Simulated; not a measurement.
# CsSnBr₃: from ε₂ to the dielectric constant ε∞

CsSnBr₃, cubic, space group Pm3̄m (No. 221), a = 5.839 Å. The program computed the response with PBE, from independent transitions between the bands, on a mesh of 4 × 4 × 4 k-points, with Gaussian lines of 0.17 eV full width.

All transitions between bands add to the electrons' share of the dielectric constant, ε∞, each weighted by the inverse of its energy.

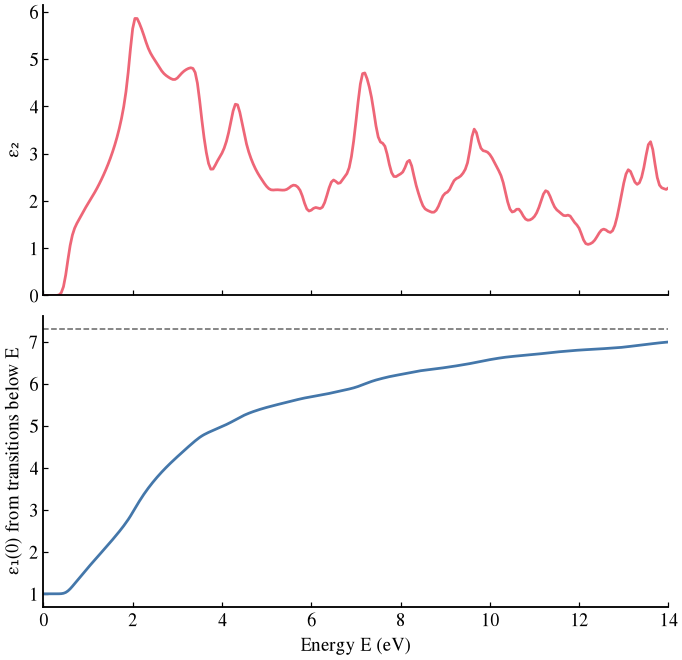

The lower curve adds up the transitions by ε₁(0) = 1 + (2/π) ∫ ε₂(E)/E dE, from zero to the energy on the axis. The dashed line marks where the run's own curve of ε₁ starts, 7.30. Half of what exceeds 1 is reached at 2.9 eV; transitions above 8 eV add 1.07. The integral ends at 7.00, so a small part comes from transitions beyond the plot. Weighted with E instead of 1/E, the same integral counts electrons: up to 14 eV it comes to 22.0 electrons for each CsSnBr₃.

Local fields, left out here, as a rule lower ε∞. Excitons are missing, so measured absorption is stronger near its onset. Since PBE tends to underestimate gaps, a measured ε∞ is probably lower. Spin–orbit coupling, sizeable for Sn, isn't included.

Cost of the run (SCF and optical response, PBE, CsSnBr3, 5 atoms, k-mesh 4×4×4, cutoff 420 eV, dense mesh 4×4×4): 28 s of wall time on 4 threads of Intel Xeon at 2.50GHz (Skylake/Cascade Lake), shared host.
